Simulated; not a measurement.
# Run report: C2H6AlB, single-point calculation

The run: single-point calculation of C2H6AlB, SMILES C=C[BH][AlH2]. Method and program: RKS PBE0-D4/def2-TZVPP.

The geometry is a minimum found at another level. The geometry comes from this level: PBE0-D4/def2-TZVP.

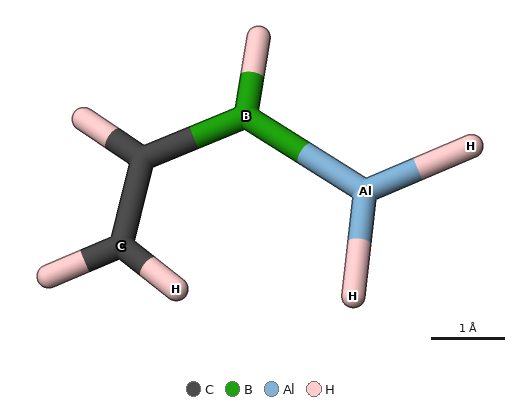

**Figure 1.** The structure (stick view, seen at a tilt). Sticks mark near contacts.

Input
```yaml
crystal:
  periodic: [false, false, false]
  atoms:
    - {symbol: C, position_ang: [1.412521, 0.820750, 0.306598]}
    - {symbol: C, position_ang: [1.043306, -0.409191, 0.697521]}
    - {symbol: B, position_ang: [-0.321494, -1.007680, 0.314919]}
    - {symbol: Al, position_ang: [-1.766772, 0.049255, -0.885758]}
    - {symbol: H, position_ang: [2.372562, 1.257410, 0.571672]}
    - {symbol: H, position_ang: [0.753690, 1.436692, -0.300098]}
    - {symbol: H, position_ang: [1.755531, -0.969932, 1.303679]}
    - {symbol: H, position_ang: [-0.573921, -2.114006, 0.713429]}
    - {symbol: H, position_ang: [-3.179061, -0.583791, -1.268493]}
    - {symbol: H, position_ang: [-1.496364, 1.520512, -1.453459]}
basis:
  gaussian: {orbitals: def2-TZVPP}
hamiltonian: {xc: pbe0, dispersion: d4}
output: {orbitals: {seedname: orbitals}}
```

Machine: 2 threads of Arm Neoverse V2, 23 GiB of memory available, shared host.

Launched with:
```bash
dft run in.yaml --threads 2 --pin off --events-out ev --progress --plain --max-ram 4352MiB
```

What the program printed
```
Functional definition: PBE0
  name "PBE0"
  cite "Adamo & Barone, J. Chem. Phys. 110, 6158 (1999) doi:10.1063/1.478522"
  cite "Perdew, Burke & Ernzerhof, Phys. Rev. Lett. 77, 3865 (1996) doi:10.1103/PhysRevLett.77.3865"
  parent pbe
  parameter a = 0.25
  parameter kappa = 0.804
  parameter beta = 0.06672455060314922
  exchange = (1 - a)*pbe_x(kappa = kappa, mu = beta*pi^2/3) + a*exact_x
  correlation = pbe_c(beta = beta)
1183 factors; their error is unknown
mean field evaluation 1: about -9431.4015 eV, gradient 4.7e1 eV
mean field evaluation 2: about -9428.9712 eV, gradient 5.4e1 eV
mean field evaluation 4: about -9437.0665 eV, gradient 2.1e0 eV
mean field evaluation 8: about -9437.0774 eV, gradient 5.9e-2 eV
mean field evaluation 16: about -9437.0817 eV, gradient 4.5e-5 eV
mean field -9437.08170351 eV, -346.8063559204 hartree, gradient 4.5e-5 eV, S^2 0.000000; 0 other end points of the search recorded, 0 dependent functions left out
reference -9437.08174048 eV, -346.8063572790 hartree; 18, 18 occupied and 201, 201 virtual orbitals, 1183 factors
Total energy: -9437.23233879 eV, -346.8118916646 hartree
```

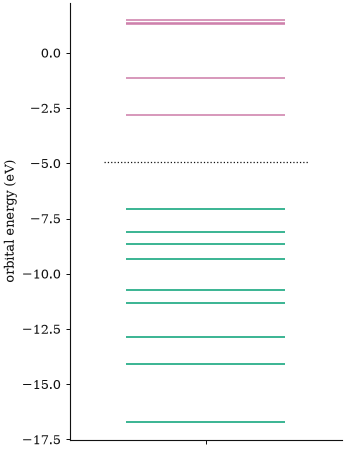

**Figure 2.** Orbital energies near the frontier; the dotted line parts filled from empty levels, and levels within 0.02 eV of each other stand side by side. Highest filled −7.07 eV, lowest empty −2.82 eV, 4.25 eV apart.

Results in brief

| quantity | value |
| --- | --- |
| outcome | converged |
| total energy | −9437.2323 eV |
| mean-field energy | −9437.0817 eV |
| dispersion energy | −0.1506 eV |
| SCF solution under orbital rotations | stable |
| HOMO | −7.07 eV |
| LUMO | −2.82 eV |
| wall time | 2.6 s (CPU time 5 s) |
| peak memory | 0.4 GiB |
